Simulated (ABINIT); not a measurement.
# RbCl: electron bands

RbCl, cubic, space group Pm3̄m (No. 221); a = 3.936 Å. The plot shows bands calculated in ABINIT with the LDA functional (a plane-wave cutoff of 653 eV). Dots are the computed points. Zero is the top of the valence band.

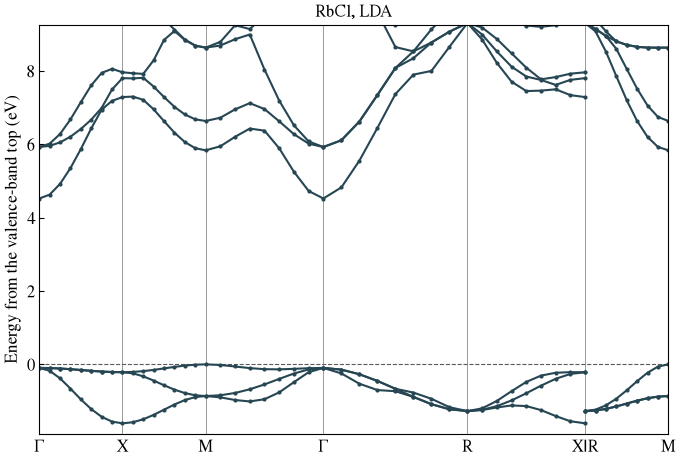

Along this path the valence-band top lies at M and the conduction-band bottom at Γ. That makes an indirect gap of 4.52 eV. Vertical transitions start at 4.62 eV, at Γ. The uppermost set of filled bands, three in number, spans 1.6 eV on these lines. LDA as a rule gives too small a gap, so the measured one is probably larger. RbCl normally takes another structure (Fm3̄m).

| point | highest filled (eV) | lowest empty (eV) | difference (eV) |
| --- | --- | --- | --- |
| Γ | −0.10 | 4.52 | 4.62 |
| X | −0.21 | 7.29 | 7.50 |
| M | 0.00 | 5.84 | 5.84 |
| R | −1.27 | 9.31 | 10.58 |

Some of these levels lie outside the frame of the plot.

Measured cost of this study's runs, whether or not they are used above (ABINIT, LDA, RbCl, 2 atoms, cutoff 24 Ha), all on 1 thread of Intel Xeon Platinum 8488C (Sapphire Rapids), shared host:

| run | k-mesh | wall time |
| --- | --- | --- |
| SCF | 6×6×6 | 13 s |
| bands | – | 21 s |

Each time is that of one step. Some steps read the files of earlier runs, which need not all be listed here.
